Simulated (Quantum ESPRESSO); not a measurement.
# Resistivity of Au from phonon scattering

Au (space group Fm3̄m, No. 225); a = 4.036 Å. Computed with LDA in Quantum ESPRESSO: phonons by linear response on 6 × 6 × 6 wavevectors and couplings interpolated to a 24 × 24 × 24 mesh.

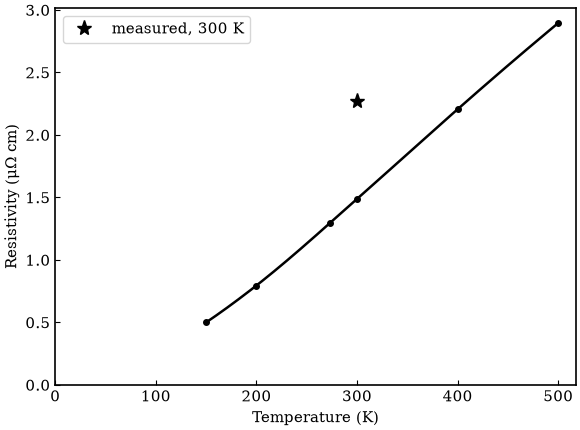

At 300 K scattering by phonons gives 1.49 μΩ cm. The measured resistivity of Au is 2.27 μΩ cm, so the calculation is 34 % too low. Impurities, defects and surfaces, which add to the resistivity of a real sample, are left out.

Spin–orbit coupling is left out; with Au in the crystal it can change these values noticeably.

Wall times in the study that this comes from, which may hold more runs than are used here (LDA, Au, 1 atom, k-mesh 12×12×12, cutoff 870.8 eV), all on 16 MPI ranks of Arm Neoverse N1, shared host:

| program | run | q-mesh | fine q-mesh | dense mesh | wall time |
| --- | --- | --- | --- | --- | --- |
| Quantum ESPRESSO's pw.x | SCF | – | – | – | 2.9 s |
| Quantum ESPRESSO's ph.x | phonons by linear response | 6×6×6 | – | – | 29 min |
| Quantum ESPRESSO's epw.x | resistivity from the Boltzmann equation | 6×6×6 | 12×12×12 | 24×24×24 | 26 min |

Each time is that of one step. Some steps read the files of earlier runs, which need not all be listed here.

[This study's Quantum ESPRESSO runs used version 7.5.]
